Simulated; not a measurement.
# Bands of PbS along high-symmetry lines

Galena (PbS), cubic, space group Fm3̄m (No. 225); a = 5.931 Å. The plot shows bands computed with LDA (a plane-wave cutoff of 420 eV and 10 × 10 × 10 k-points). Dots are the computed points. Zero is the top of the valence band.

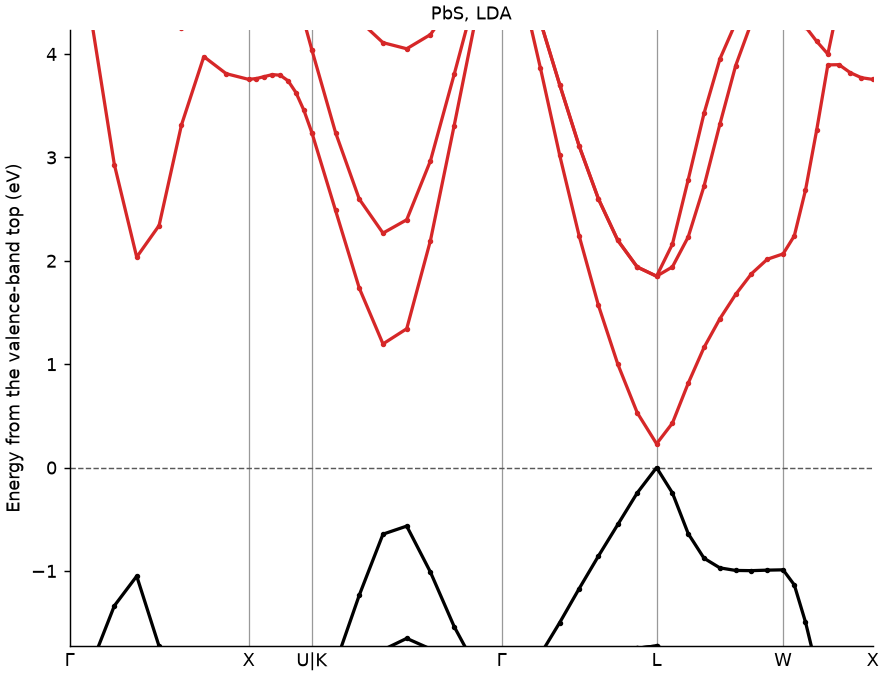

**Where on the path is the highest filled state?** At L.

**Where is the bottom of the conduction band?** At L.

**Is the gap on this path direct, and how large is it?** Direct, 0.23 eV.

No spin–orbit coupling is included, which for Pb changes the bands noticeably.

Wall times of the underlying runs (LDA, PbS, 2 atoms, k-mesh 10×10×10, cutoff 420 eV), all on 4 threads of Arm Neoverse V2, shared host:

| run | dense mesh | wall time |
| --- | --- | --- |
| SCF | – | 0.71 s |
| SCF, dense-mesh levels and bands, from a saved state | 16×16×16 | 1.7 s |
